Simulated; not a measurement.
# Optical response of CsI

CsI (space group Pm3̄m, No. 221), a = 4.567 Å. The response was computed with PBEsol and spin–orbit coupling, from independent transitions between the bands, on a mesh of 8 × 8 × 8 k-points with the bands interpolated in between, with Gaussian lines of 0.17 eV full width.

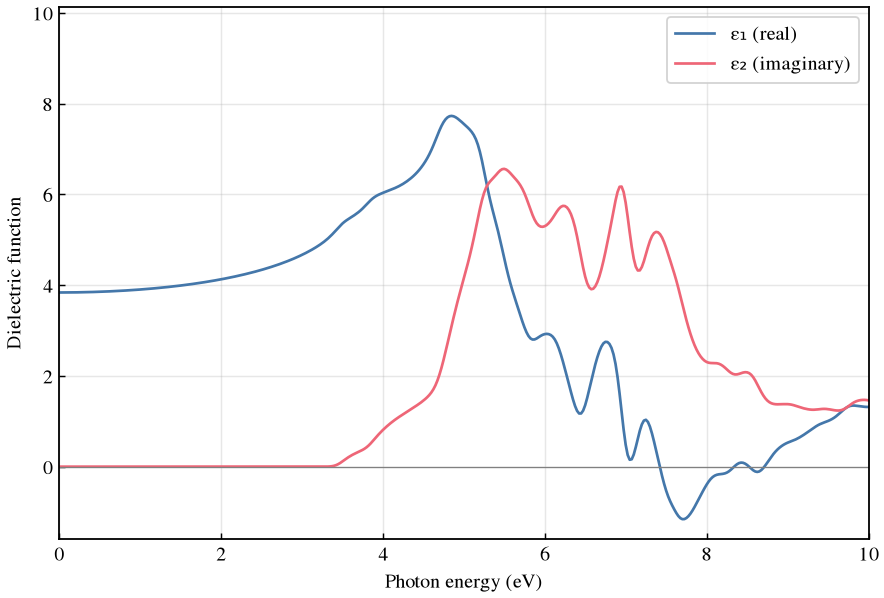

The curve of ε₁ starts from ε∞ = 3.84, which gives a refractive index of 1.96 for light well below the gap. ε₂ is largest at 5.5 eV (6.56) and almost as large at 6.9 eV, with further clear peaks at 6.2 and 7.4 eV. ε₁ first turns negative at 7.4 eV. The smallest vertical gap is 3.47 eV.

Excitons are missing, so measured absorption is stronger near its onset. Local fields are left out too. Since PBEsol tends to underestimate gaps, a measured spectrum probably starts at higher energy, and what the run absorbs below the true gap is an error of the functional.

Run time: 77 s on 4 threads of Arm Neoverse V2, shared host (SCF, optical response and bands, PBEsol, spin-orbit, CsI, 2 atoms, k-mesh 5×5×5, cutoff 420 eV, dense mesh 8×8×8).
